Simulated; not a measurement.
System: Mn.

Input file:

```
crystal:
  lattice:
    - [2.4836457705, 0.0, 0.0]
    - [-1.2418228853, 2.1509003313, 0.0]
    - [0.0, 0.0, 4.026195]
  atoms:
    - { symbol: Mn, position: [0.3333333333, 0.6666666667, 0.25], spin: 4.0 }
    - { symbol: Mn, position: [0.6666666667, 0.3333333333, 0.75], spin: 4.0 }
hamiltonian:
  xc: pbe
  pseudopotentials: { kind: paw }
magnetization:
  spin_polarized: true
kpoints:
  mp_grid: { grid: [12, 12, 7] }
scf:
  occupations: { method: fermi_dirac, width: 0.05 }
output:
  forces: true
  stress: true
  eigenvalues: true
  write_density: true
  write_potential: true
  elf: true
  volumetric_format: npy
```

Run with:

```sh
dft run input.yaml --threads 2 --pin off --max-ram 5632MiB --backend cpu --events-out ev --progress --plain --runs-dir out
```

Below, planes, directions and counts refer to the conventional cell (a = 2.48 Å, b = 2.48 Å, c = 4.03 Å, α = 90.00°, β = 90.00°, γ = 120.00°).

Space group P6₃/mmc; a structure from a database of computed crystals, not necessarily the ambient phase; the program warned that a starting moment wasn't kept; spin-polarised, but the moments vanished.

Method: Kohn-Sham DFT of a periodic cell, PBE, built-in PAW.

Question: What will maps of the valence pseudo-density and electron localisation function show?

Answer: Mn–Mn (2.48 Å): the density is about 0.37 e/Å³ at the midpoint; the ELF is about 0.30 at the midpoint: no localised pair shows between them.

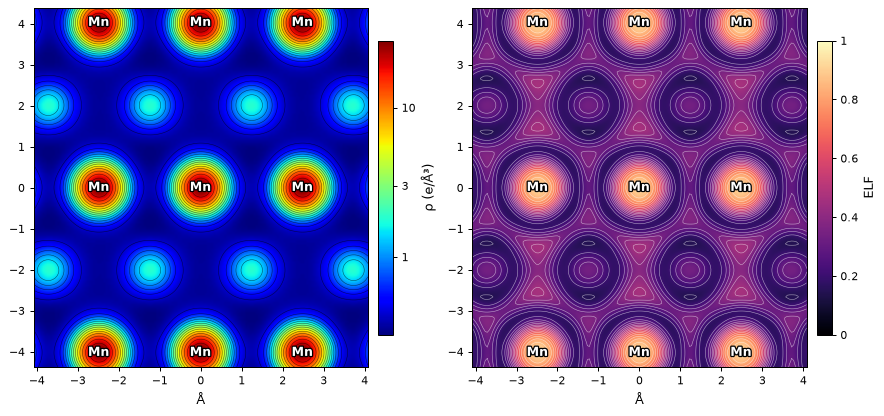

Computed valence pseudo-density and electron localisation function on the (100) plane of the conventional cell, in this order. Atoms just off the plane (Mn, 0.7 Å away) can leave unmarked features too.

Core electrons are frozen (PAW), and the valence fields are smoothed inside the atomic spheres.

Cost: the PBE single point behind this (2 atoms in its input) took 14 s on 2 threads of Arm Neoverse V2, with a peak memory of 0.51 GiB. The host was shared, so the time is rough. The program was a development build.
